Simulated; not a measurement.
# AlN: infrared lines

AlN, hexagonal, space group P6₃mc (No. 186); a = 3.089 Å and c = 4.943 Å. Zone-centre modes computed with LDA by linear response (a plane-wave cutoff of 420 eV and 9 × 9 × 4 k-points), at the computed lattice constants. Each line is drawn with a width of 8 cm⁻¹, chosen for the plot; the lines are those of transverse modes, and the longitudinal ones of polar modes lie higher.

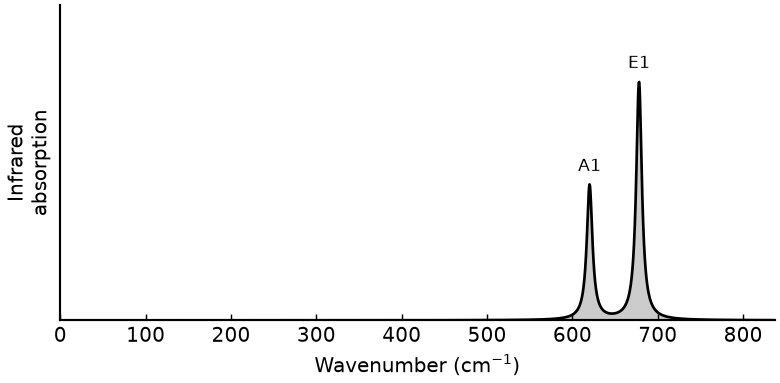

Of the 12 modes at the zone centre three are acoustic. The other 9 lie at six frequencies. In the infrared spectrum the E1 mode at 678.0 cm⁻¹ is the strongest.

Cost of the run (DFPT phonons, LDA, AlN, 4 atoms, k-mesh 9×9×4, cutoff 420 eV): 12 s of wall time on 4 threads of Intel Xeon Platinum 8375C at 2.90GHz (Ice Lake), shared host.
